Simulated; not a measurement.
# AlCl2(OMe) (CH3AlCl2O): trial inputs and their diagnosis

2 inputs were typed for AlCl2(OMe) (CH3AlCl2O). Each is run as it stands; the log then has to tell whether the result can be used.

Method: the settings change from run to run; program: unnamed code, Gaussian basis.

## Step 1: The relaxed structure

An earlier r2SCAN-D4/def2-SVP relaxation fixed the geometry.

8 atoms, charge 0, spin multiplicity 1.

Atoms are counted from 1 here; the program's logs count them from 0.

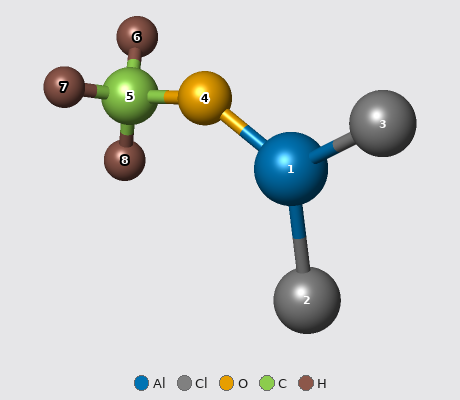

The structure; aluminium blue, chlorine grey, oxygen amber, carbon green, hydrogen brown; atoms are numbered from 1 in the order of the file.

## Step 2: Try 1

Input file in.yaml:

```yaml
crystal:
  periodic: [false, false, false]
  atoms:
    - {symbol: Al, position_ang: [0.282046, 1.461741, 0.672911]}
    - {symbol: Cl, position_ang: [2.496588, 0.960178, 0.423598]}
    - {symbol: Cl, position_ang: [-0.017958, 3.216559, 1.530092]}
    - {symbol: O, position_ang: [-0.323526, 0.094707, 0.185647]}
    - {symbol: C, position_ang: [-0.936336, -0.982916, -1.059826]}
    - {symbol: H, position_ang: [-0.936336, -1.282916, -1.359826]}
    - {symbol: H, position_ang: [-1.153904, -1.791479, 0.169384]}
    - {symbol: H, position_ang: [0.470447, -1.564653, -0.724476]}
basis:
  gaussian: {orbitals: def2-SVPD, fitting: {mean_field: cc-pVTZ-jkfit}, point_charges: [{charge: -1.00, position_ang: [5.212, -0.909, 0.961]}]}
total_charge: -1
magnetization: {spin_polarized: true, initial_magnetization: 1}
hamiltonian: {xc: {name: SPW92}}
```

Run with:

```
$ dft run in.yaml --threads 4 --pin off --events-out ev --progress --plain --max-ram 3916MiB
```

Standard output:

```text
Functional definition: SPW92
  name "SPW92"
  cite "Dirac, Proc. Camb. Phil. Soc. 26, 376 (1930) doi:10.1017/S0305004100016108"
  cite "Slater, Phys. Rev. 81, 385 (1951) doi:10.1103/PhysRev.81.385"
  cite "Perdew & Wang, Phys. Rev. B 45, 13244 (1992) doi:10.1103/PhysRevB.45.13244"
  exchange = slater_x
  correlation = pw_c
611 factors; integrals over basis functions are off by at most 2.0e-1 eV
mean field evaluation 1: about -34533.9439 eV, gradient 8.9e1 eV
mean field evaluation 2: about -33898.5214 eV, gradient 2.0e2 eV
mean field evaluation 4: about -34557.4768 eV, gradient 6.8e1 eV
mean field evaluation 8: about -34582.4392 eV, gradient 1.8e0 eV
mean field evaluation 16: about -34582.4606 eV, gradient 2.7e-3 eV
mean field -34582.46063778 eV, -1270.8819876048 hartree, gradient 3.3e-5 eV, S^2 0.756515; 1 other end points of the search recorded, 0 dependent functions left out
reference -34582.46068346 eV, -1270.8819892834 hartree; 33, 32 occupied and 112, 113 virtual orbitals, 611 factors
Total energy: -34582.46068346 eV, -1270.8819892834 hartree
```

Wall time 1.6 s (4 threads of Arm Neoverse V2, shared host).

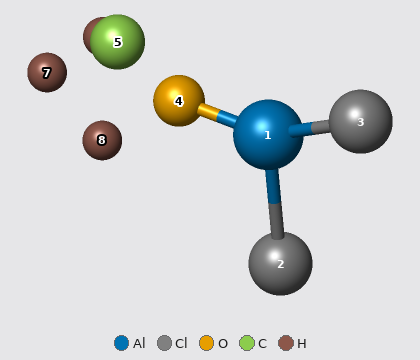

The geometry of this input.

What is wrong: It ended without an error, which proves nothing about the input. One atom was put on top of another. The shortest distance is 0.42 Å (C5–H6), against 1.10 Å in the relaxed molecule. It also asks for charge -1 and multiplicity 2, another species or state than the molecule above. Its coordinates are also moved off the relaxed structure (shortest distance 0.42 Å, against 1.10 Å), and have to be restored too. Its energy is no property of the relaxed molecule. Cure: restore the atom's position, and remove the point charge, and set charge and spin to those of the species named.

## Step 3: Try 2

Input file in.yaml:

```yaml
crystal:
  periodic: [false, false, false]
  atoms:
    - {symbol: Al, position_ang: [0.510142, 1.302306, 0.638320]}
    - {symbol: Cl, position_ang: [2.571445, 0.949774, 0.637956]}
    - {symbol: Cl, position_ang: [-0.246833, 3.088579, 1.394108]}
    - {symbol: O, position_ang: [-0.563568, 0.164361, 0.034592]}
    - {symbol: C, position_ang: [-0.559468, -1.107926, -0.551967]}
    - {symbol: H, position_ang: [-1.038673, -1.068644, -1.545486]}
    - {symbol: H, position_ang: [-1.134588, -1.815172, 0.070648]}
    - {symbol: H, position_ang: [0.461543, -1.513268, -0.678191]}
basis:
  gaussian: {orbitals: ANO-RCC-VTZP, final_grid: {core_spheres: 5, valence_spheres: 4, degree: 11}}
magnetization: {spin_polarized: true, initial_magnetization: 6}
hamiltonian: {xc: {name: B3LYP}}
scf: {omitted_lower_state_checks: [starts]}
output: {forces: true}
```

The command is unchanged.

Standard output, cut to the lines that bear on the results:

```text
Functional definition: B3LYP
  name "B3LYP"
  cite "Stephens, Devlin, Chabalowski & Frisch, J. Phys. Chem. 98, 11623 (1994) doi:10.1021/j100096a001"
  cite "Becke, Phys. Rev. A 38, 3098 (1988) doi:10.1103/PhysRevA.38.3098"
  cite "Lee, Yang & Parr, Phys. Rev. B 37, 785 (1988) doi:10.1103/PhysRevB.37.785"
  cite "Vosko, Wilk & Nusair, Can. J. Phys. 58, 1200 (1980) doi:10.1139/p80-159"
[...]
1662 factors; their error is unknown
[...]
mean field -34855.64158568 eV, -1280.9212022715 hartree, gradient 5.8e-6 eV, S^2 12.011600; 0 other end points of the search recorded, 0 dependent functions left out
[...]
reference -34855.64189235 eV, -1280.9212135411 hartree; 35, 29 occupied and 169, 175 virtual orbitals, 1662 factors
Total energy: -34855.64189235 eV, -1280.9212135411 hartree
Relativity: scalar
Atom 0 at     0.510142     1.302306     0.638320 Å, force     0.682259    -0.174501    -0.064011 eV/Å
Atom 1 at     2.571445     0.949774     0.637956 Å, force     4.852577    -0.740677     0.067633 eV/Å
Atom 2 at    -0.246833     3.088579     1.394108 Å, force    -2.064342     4.571134     1.908450 eV/Å
Atom 3 at    -0.563568     0.164361     0.034592 Å, force    -3.410224    -4.801022    -2.434695 eV/Å
Atom 4 at    -0.559468    -1.107926    -0.551967 Å, force     1.422076     0.882305     1.000323 eV/Å
Atom 5 at    -1.038673    -1.068644    -1.545486 Å, force    -0.740124     0.083620    -0.455887 eV/Å
Atom 6 at    -1.134588    -1.815172     0.070648 Å, force    -0.808573    -0.036130     0.096465 eV/Å
Atom 7 at     0.461543    -1.513268    -0.678191 Å, force     0.066351     0.215270    -0.118278 eV/Å
Dipole moment:     0.387458     1.519058     0.763069 e Å
Checks for a lower state left out: starts
```

Wall time 26 s (4 threads of Arm Neoverse V2, shared host); peak memory 1.3 GiB.

Diagnosis: The run converged, but a converged run isn't a right one. The spin is set far too high for this molecule. It asks for 6 unpaired electrons; the ground state has 0. Its energy belongs to an excited spin state, not the ground state. To mend it, set initial_magnetization back to that of the ground state.

## Step 4: How the tries ended

```csv
try,level,ended,cause,time
1,SPW92/def2-SVPD,converged,one atom was put on top of another,1.6 s
2,B3LYP/ANO-RCC-VTZP,converged,the spin is set far too high for this molecule,26 s
```

**Reading.** 2 converged. The dangerous case is the input that converges on a wrong geometry, charge, spin, basis or grid: often only a look at the input shows it.
